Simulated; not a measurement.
# P_Si (0) in a 72-atom cell of SiO2 (P3_121)

Wanted: the geometry of P_Si at charge 0 in SiO2 (P3_121), and the states that it brings. We take a cell of 72 host atoms with 1 Si taken out and 1 P put in.

Program: an electronic-structure code. Level of theory: plane-wave PAW DFT, r2SCAN; relaxation and single points of a defect supercell. Results are calculated unless marked as measured.

### Step 1. Starting point

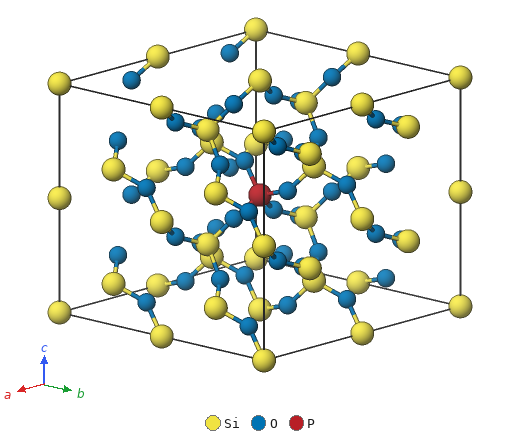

The cell as given, from a free direction (silicon yellow, oxygen blue, phosphorus red). Bonds to atoms that aren't drawn are left out. Some periodic images of atoms are drawn too.

The cell holds 72 atoms: 23 Si, 48 O and 1 P. Cell: a = 9.842 Å, b = 9.842 Å, c = 10.833 Å, α = 90.0°, β = 90.0°, γ = 120.0°. It derives from SiO2 (space group P3_121). Nearest the centre at fractional (0.266, 0.266, 0.500): P10 at 0.00 Å, O9 at 1.61 Å, O14 at 1.61 Å, O16 at 1.62 Å, O4 at 1.62 Å, Si30 at 3.06 Å, Si38 at 3.06 Å, Si12 at 3.06 Å.

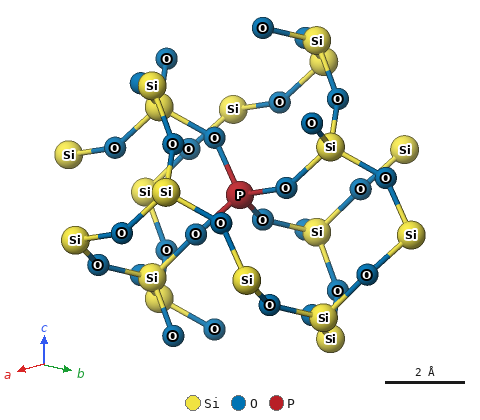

The atoms within 5 Å of the centre.

The host's dielectric constants go in as inputs: (2.49, 2.49, 2.52) for the electrons alone, (4.64, 4.64, 4.86) with the ions, computed on the host (DFPT, PBEsol, on the r2SCAN cell), and a cell off the functional's own equilibrium shifts the ionic part.

The cell's shortest repeat is 9.8 Å.

The run is spin-polarised, with the moment locked to 1 μB.

### Step 2. Relaxing the atoms, r2SCAN

Each atom starts 0.05 Å or so off its site in a random direction: a symmetric start keeps its symmetry, and would miss off-centre moves and Jahn–Teller distortions. Forces are taken at one point at (¼, ¼, ¼). The electron count is odd, so at least one spin is unpaired; this run locks the moment at 1 μB.

Input file q0_M1.relax/input.yaml:

```yaml
crystal:
  lattice:
    - [9.84220413, 0.0, 0.0]
    - [-4.92110207, 8.52359881, 0.0]
    - [0.0, 0.0, 10.83306953]
  atoms:
    - { symbol: Si, position: [0.26551436, 0.26551436, 0.0] }
    - { symbol: Si, position: [0.0, 0.23448564, 0.33333333] }
    - { symbol: Si, position: [0.23448564, 0.0, 0.16666667] }
    - { symbol: O, position: [0.13451903, 0.2066065, 0.39229212] }
    - { symbol: O, position: [0.2933935, 0.42791253, 0.05895878] }
    - { symbol: O, position: [0.07208747, 0.36548097, 0.22562545] }
    - { symbol: O, position: [0.2066065, 0.13451903, 0.10770788] }
    - { symbol: O, position: [0.36548097, 0.07208747, 0.27437455] }
    - { symbol: O, position: [0.42791253, 0.2933935, 0.44104122] }
    - { symbol: P, position: [0.26551436, 0.26551436, 0.5] }
    - { symbol: Si, position: [0.0, 0.23448564, 0.83333333] }
    - { symbol: Si, position: [0.23448564, 0.0, 0.66666667] }
    - { symbol: O, position: [0.13451903, 0.2066065, 0.89229212] }
    - { symbol: O, position: [0.2933935, 0.42791253, 0.55895878] }
    - { symbol: O, position: [0.07208747, 0.36548097, 0.72562545] }
    - { symbol: O, position: [0.2066065, 0.13451903, 0.60770788] }
    - { symbol: O, position: [0.36548097, 0.07208747, 0.77437455] }
    - { symbol: O, position: [0.42791253, 0.2933935, 0.94104122] }
    - { symbol: Si, position: [0.26551436, 0.76551436, 0.0] }
    - { symbol: Si, position: [0.0, 0.73448564, 0.33333333] }
    - { symbol: Si, position: [0.23448564, 0.5, 0.16666667] }
    - { symbol: O, position: [0.13451903, 0.7066065, 0.39229212] }
    - { symbol: O, position: [0.2933935, 0.92791253, 0.05895878] }
    - { symbol: O, position: [0.07208747, 0.86548097, 0.22562545] }
    - { symbol: O, position: [0.2066065, 0.63451903, 0.10770788] }
    - { symbol: O, position: [0.36548097, 0.57208747, 0.27437455] }
    - { symbol: O, position: [0.42791253, 0.7933935, 0.44104122] }
    - { symbol: Si, position: [0.26551436, 0.76551436, 0.5] }
    - { symbol: Si, position: [0.0, 0.73448564, 0.83333333] }
    - { symbol: Si, position: [0.23448564, 0.5, 0.66666667] }
    - { symbol: O, position: [0.13451903, 0.7066065, 0.89229212] }
    - { symbol: O, position: [0.2933935, 0.92791253, 0.55895878] }
    - { symbol: O, position: [0.07208747, 0.86548097, 0.72562545] }
    - { symbol: O, position: [0.2066065, 0.63451903, 0.60770788] }
    - { symbol: O, position: [0.36548097, 0.57208747, 0.77437455] }
    - { symbol: O, position: [0.42791253, 0.7933935, 0.94104122] }
    - { symbol: Si, position: [0.76551436, 0.26551436, 0.0] }
    - { symbol: Si, position: [0.5, 0.23448564, 0.33333333] }
    - { symbol: Si, position: [0.73448564, 0.0, 0.16666667] }
    - { symbol: O, position: [0.63451903, 0.2066065, 0.39229212] }
    - { symbol: O, position: [0.7933935, 0.42791253, 0.05895878] }
    - { symbol: O, position: [0.57208747, 0.36548097, 0.22562545] }
    - { symbol: O, position: [0.7066065, 0.13451903, 0.10770788] }
    - { symbol: O, position: [0.86548097, 0.07208747, 0.27437455] }
    - { symbol: O, position: [0.92791253, 0.2933935, 0.44104122] }
    - { symbol: Si, position: [0.76551436, 0.26551436, 0.5] }
    - { symbol: Si, position: [0.5, 0.23448564, 0.83333333] }
    - { symbol: Si, position: [0.73448564, 0.0, 0.66666667] }
    - { symbol: O, position: [0.63451903, 0.2066065, 0.89229212] }
    - { symbol: O, position: [0.7933935, 0.42791253, 0.55895878] }
    - { symbol: O, position: [0.57208747, 0.36548097, 0.72562545] }
    - { symbol: O, position: [0.7066065, 0.13451903, 0.60770788] }
    - { symbol: O, position: [0.86548097, 0.07208747, 0.77437455] }
    - { symbol: O, position: [0.92791253, 0.2933935, 0.94104122] }
    - { symbol: Si, position: [0.76551436, 0.76551436, 0.0] }
    - { symbol: Si, position: [0.5, 0.73448564, 0.33333333] }
    - { symbol: Si, position: [0.73448564, 0.5, 0.16666667] }
    - { symbol: O, position: [0.63451903, 0.7066065, 0.39229212] }
    - { symbol: O, position: [0.7933935, 0.92791253, 0.05895878] }
    - { symbol: O, position: [0.57208747, 0.86548097, 0.22562545] }
    - { symbol: O, position: [0.7066065, 0.63451903, 0.10770788] }
    - { symbol: O, position: [0.86548097, 0.57208747, 0.27437455] }
    - { symbol: O, position: [0.92791253, 0.7933935, 0.44104122] }
    - { symbol: Si, position: [0.76551436, 0.76551436, 0.5] }
    - { symbol: Si, position: [0.5, 0.73448564, 0.83333333] }
    - { symbol: Si, position: [0.73448564, 0.5, 0.66666667] }
    - { symbol: O, position: [0.63451903, 0.7066065, 0.89229212] }
    - { symbol: O, position: [0.7933935, 0.92791253, 0.55895878] }
    - { symbol: O, position: [0.57208747, 0.86548097, 0.72562545] }
    - { symbol: O, position: [0.7066065, 0.63451903, 0.60770788] }
    - { symbol: O, position: [0.86548097, 0.57208747, 0.77437455] }
    - { symbol: O, position: [0.92791253, 0.7933935, 0.94104122] }
  host:
    repeats: [2, 2, 2]
    atoms:
      - { symbol: Si, position: [0.53102872, 0.53102872, 0.0] }
      - { symbol: Si, position: [0.0, 0.46897128, 0.66666667] }
      # ... 7 more atoms of the perfect host
basis:
  ecutwfc: 500
  xc_grid: 2
hamiltonian:
  xc: r2scan
  pseudopotentials: { kind: paw, paw: { folder: soft_1 } }
kpoints:
  mp_grid: { grid: [1, 1, 1], shift: [0.25, 0.25, 0.25] }
magnetization:
  spin_polarized: true
  initial_magnetization: 1
  spin_locking: { lock_magnetization: hard }
scf:
  occupations: { method: fixed }
  max_iter: 100
output:
  forces: true
  charged_corrections:
    epsilon: [2.49, 2.49, 2.52]
    static_epsilon: [4.64, 4.64, 4.86]
    defect_position: [0.265514, 0.265514, 0.5]
relax:
  f_tol: 0.02
  max_steps: 80
  random_displacement: { amplitude: 0.05, seed: 8797 }
checkpoint:
  write: "../q0_M1.relax.run"
  compress: false
  write_wavefunctions: true
  write_every: 100000
```

Run with:

```
dft run input.yaml --threads 4 --pin off --max-ram 15073MiB --backend cpu --events-out ev --progress --plain --runs-dir out
```

Numbers of over 12 decimals in the logs are rounded to 6 here.

Log:

```text
[... repeated set-up lines and file paths are left out, and long positions are rounded to six places ...]
Warning: This run holds its total moment fixed (magnetization.spin_locking.lock_magnetization: hard) and mixes its density by anderson or broyden (scf.mixing.algorithm, typed or taken by auto). [...]
Engine: dft, aarch64-unknown-linux-gnu
Pseudopotentials: kind: paw
Pseudopotential: Si, paw, valence charge 4, recommended cutoff 500 eV (meta_gga), soft_1/Si.paw
Pseudopotential: O, paw, valence charge 6, recommended cutoff 500 eV (meta_gga), soft_1/O.paw
Pseudopotential: P, paw, valence charge 5, recommended cutoff 500 eV (meta_gga), soft_1/P.paw
Functional definition: r2SCAN
  parameter k0 = 0.174
  parameter k1 = 0.065
  parameter a1 = 4.9479
  exchange = r2scan_x(k0 = k0, k1 = k1, a1 = a1)
  correlation = r2scan_c
Crystal: 72 atoms, lattice volume = 908.797 Å³
Basis set: ecut = 500 eV, 23025 PW (Γ), exchange–correlation on 144×144×160 points (8 copies of the dense FFT grid, shifted against one another)
Bands: 265, of which v1, the nominal top of the filled ones, is band 193 counted from 1 (192 counted from 0)
Symmetry: 1 space group operations
k-points: 1
Non-local potential: Si, projectors of the file, l = 0: 2, l = 1: 2, l = 2: 1
Non-local potential: O, projectors of the file, l = 0: 2, l = 1: 2, l = 2: 1
Non-local potential: P, projectors of the file, l = 0: 2, l = 1: 2, l = 2: 1
PAW form: soft (Blöchl's): semilocal exchange-correlation on the pseudo side does not see the compensation charge
PAW frozen core: Si, regenerated for the run's functional (the file was generated under x = pbe(κ = 0.804, μ = 0.219515), c = pbe(β = 0.066725))
PAW frozen core: O, regenerated for the run's functional (the file was generated under x = pbe(κ = 0.804, μ = 0.219515), c = pbe(β = 0.066725))
PAW frozen core: P, regenerated for the run's functional (the file was generated under x = pbe(κ = 0.804, μ = 0.219515), c = pbe(β = 0.066725))
PAW one-centre angular grid: Si, 302 points (default); XC on 160 Gauss nodes
PAW one-centre angular grid: O, 302 points (default); XC on 160 Gauss nodes
PAW one-centre angular grid: P, 302 points (default); XC on 160 Gauss nodes
Initial density: superposition of atomic densities (chi_scale 0.1, normalization cell, long waves kept (reshape's long-wave potential 0.05 eV rms))
Starting moments: Σ|m| = 1 μB on 72 of 72 sites
Initial wavefunctions: pseudopotential atomic-orbital guess
Functional: x = r2scan, c = r2scan; τ floored in thin density (d = 2e-4 eV/Å³)
SCF iter   1: F=—  HF=-42862.542676 eV  |F-HF|=—  |Δ(HF+E_count)|=         —  Δρ=6.58e-2 (↑6.49e-2 ↓6.58e-2)  dr2=1.43e2  dr2_τ=4.10e0  dr2_m=1.12e-2  M=1.000 μB ∫|m|=1.003 μB  β_m=1.20  ethr=3.10e-3  ⟨swp⟩=5.0  Hψ=1740  notcnv=0  defer=136
preconditioner: auto → Resta (q_TF=auto, 2.364 Å⁻¹)  ε∞=2.9  [insulator: Δε(μ)=0.535 eV  Ē_g=15.219 eV  n_scr=212 (ndim 8)  ℏωp=20.9 eV  f_vac=0.004  ε∞_Penn≈2.9]
spin=Collinear: Resta preconditioning applied to the charge; magnetization (m = ρ↑ − ρ↓) channel mixes plain (no charge-response kernel on spin).
SCF iter   2: F=—  HF=-42834.853176 eV  |F-HF|=—  |Δ(HF+E_count)|=    2.77e1  Δρ=3.24e-2 (↑3.24e-2 ↓3.22e-2)  dr2=3.61e1  dr2_τ=4.23e-1  dr2_m=2.45e-2  M=1.000 μB ∫|m|=1.055 μB  β_m=1.20  ethr=3.10e-3  ⟨swp⟩=3.0  Hψ=945  notcnv=0  defer=140  κ⁻¹=1.0e0(r=1)
SCF iter   3: F=—  HF=-42832.054036 eV  |F-HF|=—  |Δ(HF+E_count)|=    2.80e0  Δρ=1.63e-2 (↑1.62e-2 ↓1.63e-2)  dr2=4.96e0  dr2_τ=8.67e-2  dr2_m=2.23e-3  M=1.000 μB ∫|m|=1.204 μB  β_m=1.20  ethr=3.10e-3  ⟨swp⟩=4.0  Hψ=1088  notcnv=0  defer=137  κ⁻¹=4.8e-2(r=2)
SCF iter   4: F=—  HF=-42832.657835 eV  |F-HF|=—  |Δ(HF+E_count)|=   6.04e-1  Δρ=1.04e-2 (↑1.04e-2 ↓1.00e-2)  dr2=1.58e0  dr2_τ=3.87e-2  dr2_m=1.58e-3  M=1.000 μB ∫|m|=1.134 μB  β_m=1.20  ethr=1.29e-3  ⟨swp⟩=2.0  Hψ=551  notcnv=0  defer=141  κ⁻¹=7.3e-3(r=3)
SCF iter   5: F=—  HF=-42832.945172 eV  |F-HF|=—  |Δ(HF+E_count)|=   2.87e-1  Δρ=1.39e-3 (↑1.39e-3 ↓1.27e-3)  dr2=6.02e-2  dr2_τ=1.06e-3  dr2_m=1.23e-3  M=1.000 μB ∫|m|=1.096 μB  β_m=1.20  ethr=4.11e-4  ⟨swp⟩=3.0  Hψ=695  notcnv=0  defer=141  κ⁻¹=3.4e-4(r=4)
SCF iter   6: F=—  HF=-42832.964620 eV  |F-HF|=—  |Δ(HF+E_count)|=   1.94e-2  Δρ=8.85e-4 (↑8.85e-4 ↓8.72e-4)  dr2=1.71e-2  dr2_τ=5.14e-4  dr2_m=1.76e-4  M=1.000 μB ∫|m|=1.086 μB  β_m=1.20  ethr=1.56e-5  ⟨swp⟩=4.0  Hψ=862  notcnv=0  defer=141  κ⁻¹=1.8e-4(r=5)
SCF iter   7: F=—  HF=-42832.973480 eV  |F-HF|=—  |Δ(HF+E_count)|=   8.86e-3  Δρ=4.97e-4 (↑4.97e-4 ↓4.77e-4)  dr2=5.14e-3  dr2_τ=1.29e-4  dr2_m=5.16e-5  M=1.000 μB ∫|m|=1.090 μB  β_m=1.20  ethr=4.44e-6  ⟨swp⟩=3.0  Hψ=744  notcnv=0  defer=141  κ⁻¹=1.6e-5(r=6)
SCF iter   8: F=—  HF=-42832.977177 eV  |F-HF|=—  |Δ(HF+E_count)|=   3.70e-3  Δρ=2.15e-4 (↑2.09e-4 ↓2.15e-4)  dr2=1.07e-3  dr2_τ=2.88e-5  dr2_m=2.04e-5  M=1.000 μB ∫|m|=1.088 μB  β_m=1.20  ethr=1.34e-6  ⟨swp⟩=2.5  Hψ=810  notcnv=0  defer=141  κ⁻¹=8.3e-6(r=7)
SCF iter   9: F=—  HF=-42832.978198 eV  |F-HF|=—  |Δ(HF+E_count)|=   1.02e-3  Δρ=8.60e-5 (↑8.60e-5 ↓7.59e-5)  dr2=1.42e-4  dr2_τ=3.27e-6  dr2_m=7.32e-6  M=1.000 μB ∫|m|=1.088 μB  β_m=1.20  ethr=2.79e-7  ⟨swp⟩=2.0  Hψ=739  notcnv=0  defer=141  κ⁻¹=2.4e-6(r=8)
[...]
relax step  19: F+E_penalty+E_count = -42837.11775505 eV  Δ(F+E_penalty+E_count) = -3.627e-3 eV  max|allowed force component| = 1.467e-1 eV/Å  Δτ_max = 0.0633 Å  (11 SCF iters, accepted)
relax step  20: F+E_penalty+E_count = -42837.11990101 eV  Δ(F+E_penalty+E_count) = -2.146e-3 eV  max|allowed force component| = 1.166e-1 eV/Å  Δτ_max = 0.0262 Å  (7 SCF iters, dr2 threshold 8.43e-6 eV, accepted)
relax step  21: F+E_penalty+E_count = -42837.11858623 eV  Δ(F+E_penalty+E_count) = +1.315e-3 eV  max|allowed force component| = 2.223e-1 eV/Å  Δτ_max = 0.0112 Å  (6 SCF iters, dr2 threshold 8.58e-6 eV, rejected (line search))
relax step  22: F+E_penalty+E_count = -42837.12049314 eV  Δ(F+E_penalty+E_count) = -5.921e-4 eV  max|allowed force component| = 2.773e-2 eV/Å  Δτ_max = 0.0054 Å  (8 SCF iters, accepted)
[...]
relax step  23: F+E_penalty+E_count = -42837.12056752 eV  Δ(F+E_penalty+E_count) = -7.438e-5 eV  max|allowed force component| = 2.678e-3 eV/Å  Δτ_max = 0.0036 Å  (7 SCF iters, accepted)
NSCF: frozen V_eff on 1 k-points
the band table was solved once a step of the walk had ended and its energy, with any forces and stress, was formed, with the checks that follow a solve (2877 applications of the Hamiltonian). They found nothing against the state; [...]
iter 1 solved again at ethr=4.89e-12 eV; its pass at ethr=3.10e-3 eV (dr2=1.88e-8 eV) is discarded
SCF iter   1: F=—  HF=-42837.120567 eV  |F-HF|=—  |Δ(HF+E_count)|=         —  Δρ=9.29e-7 (↑9.29e-7 ↓8.96e-7)  dr2=1.88e-8  dr2_τ=5.58e-10  dr2_m=7.82e-10  M=1.000 μB ∫|m|=1.101 μB  β_m=1.20  ethr=4.89e-12  ⟨swp⟩=1.0  Hψ=1472  notcnv=0
SCF iter   2: F=-42837.120568 eV  HF=-42837.120568 eV  |F-HF|=1.50e-8  |Δ(HF+E_count)|=   1.49e-8  Δρ=6.59e-7 (↑6.59e-7 ↓6.38e-7)  dr2=1.14e-8  dr2_τ=2.27e-10  dr2_m=8.41e-11  M=1.000 μB ∫|m|=1.101 μB  ethr=4.88e-12  ⟨swp⟩=3.5  Hψ=1195  notcnv=0
SCF 24 converged in 2 iterations: F = -42837.120568 eV  dr2 = 1.14e-8
NSCF: frozen V_eff on 1 k-points
the band table was solved once a step of the walk had ended and its energy, with any forces and stress, was formed, with the checks that follow a solve (1856 applications of the Hamiltonian). They found nothing against the state; [...]
SCF converged after 2 iterations
Stability not checked: this state was not tested for a lower state beside it, because the mixer in use, unlike msr1, does not test its closes by its own steps (another_mixer; see scf.mixing.algorithm and scf.lower_state_search)
Magnetization: 1.0000 μB (193.0000 up, 192.0000 down)
Absolute magnetization: 1.1046 μB (∫|ρ↑−ρ↓|, with the PAW one-centre terms)
Spin contamination: 0.0052 ħ² per cell (⟨S²⟩ above its minimum at these occupations)
Per-site moments (μB) at R_I (Å): [(1.7463255581014603e-5, 0.664399), (-0.000915965, 0.663427), (-4.687193486031383e-6, 0.663921), [... 69 left out ...]
Free energy (F): -42837.120568 eV
Harris-Foulkes:  -42837.120568 eV  (|F-HF|=1.50e-8)
Internal energy: -42837.120568 eV  (E = F + TS)
E sigma→0 (E₀):  -42837.120568 eV
Fermi energy:    5.660277 (↑ 5.660277, ↓ 2.076589) eV
--- Per-component energies (eV) ---
  E_band       = -1945.874935
  E_kinetic    = 9429.309774
  E_local      = -23546.649023  (includes V_loc(G=0)·N_el)
  E_nonlocal   = 2998.614972
  E_hartree    = 8647.696867
  E_xc         = -4736.722428
  E_vxc        = -6237.709032  (∫ρ·V_xc dr)
  E_paw        = -20450.899156  (= ΣΔE_a)
  E_vpaw       = -2275.070128  (= ΣTr[D̂ρ^β])
  E_aug_tail   = 0.013532  (compensation charges beyond the density's cutoff)
  E_vtau       = 390.220792  (kinetic-family band-sum trace: ∫τ·v_τ [+ j·A + Jᵃ·Aᵃ] dr)
  E_ewald      = -15175.103128
  E_core_change = -3.381978  (= ΣΔE_core)
  E_smearing   = -0.000000  (= −TS)
  E_closure    = 0.000000  (closes the sum)
  Σ components = -42837.120568   (vs F -42837.120568, Δ=0.00e0)
--- Forces (eV/Å), atoms counted from 1 ---
  atom   1  Si     0.00051936     0.00032494     0.00021355
  atom   2  Si     0.00052635     0.00038897    -0.00064277
  [... 1 atom left out ...]
  atom   4  O      0.00169410    -0.00061893     0.00087261
  [... 4 atoms left out ...]
  atom   9  O      0.00138062    -0.00000589     0.00011447
  atom  10  P     -0.00114597    -0.00140877    -0.00065461
  [... 1 atom left out ...]
  atom  12  Si    -0.00223073     0.00267453    -0.00163274
  [... 1 atom left out ...]
  atom  14  O      0.00036912    -0.00251574    -0.00056354
  [... 1 atom left out ...]
  atom  16  O     -0.00012033     0.00141968     0.00071710
  [... 13 atoms left out ...]
  atom  30  Si     0.00105291     0.00035240    -0.00073106
  [... 1 atom left out ...]
  atom  32  O      0.00099177    -0.00062471     0.00034974
  [... 5 atoms left out ...]
  atom  38  Si    -0.00087235     0.00143411    -0.00022793
  [... 34 atoms left out ...]
  max |Σ_I F_I| component: 1.11e-3 eV/Å
--- Band table (eV) ---
  k-point 0 ↑: bands = ["-18.8100", "-18.1359", "-18.0155", "-17.9867", [... 257 left out ...] "14.9394", "14.9909", "15.0515", "15.0950"]
  k-point 0 ↓: bands = ["-18.6932", "-18.1318", "-18.0096", "-17.9848", [... 257 left out ...] "14.9564", "15.0058", "15.0583", "15.1032"]
--- Relaxed structure (23 steps of the walk, 18 accepted, 0 SCFs on fresh bases) ---
  F+E_penalty+E_count = -42837.12056752 eV   max|allowed force component| = 2.678e-3 eV/Å
  atoms:
    - { symbol: Si, position: [0.263516, 0.264292, -0.000827] }
    - { symbol: Si, position: [-0.003847, 0.224274, 0.328799] }
    [... 1 atom left out ...]
    - { symbol: O, position: [0.126907, 0.180771, 0.378529] }
    [... 4 atoms left out ...]
    - { symbol: O, position: [0.408334, 0.300031, 0.440231] }
    - { symbol: P, position: [0.248466, 0.272738, 0.499300] }
    [... 1 atom left out ...]
    - { symbol: Si, position: [0.231539, 0.000434, 0.658556] }
    [... 1 atom left out ...]
    - { symbol: O, position: [0.334015, 0.415183, 0.605103] }
    [... 1 atom left out ...]
    - { symbol: O, position: [0.194863, 0.123572, 0.585875] }
    [... 13 atoms left out ...]
    - { symbol: Si, position: [0.244071, 0.494505, 0.676129] }
    [... 1 atom left out ...]
    - { symbol: O, position: [0.286864, 0.913216, 0.562255] }
    [... 5 atoms left out ...]
    - { symbol: Si, position: [0.489722, 0.240754, 0.337756] }
    [... 34 atoms left out ...]
```

Elapsed: 13 min, on 4 threads of Arm Neoverse V2, shared host; peak memory 3.6 GiB; 50 min of CPU time.

(Continued in part 2 of 2.)

[Logs are printed without paths, hosts, clocks, repeated set-up lines and the standing remarks that a program may print on its own settings, such as how far it seeks lower states.]

[Hosts, paths, dates, database ids (printed as entryN), source tags and the programs' standing remarks are cut or masked in the printed files.]

[A defect's name tells the site on which it was built; relaxed atoms can leave that site.]

[For some hosts the program warned that the k-mesh of the response run may be too coarse for force constants and the static dielectric constant; such warnings are not shown here.]
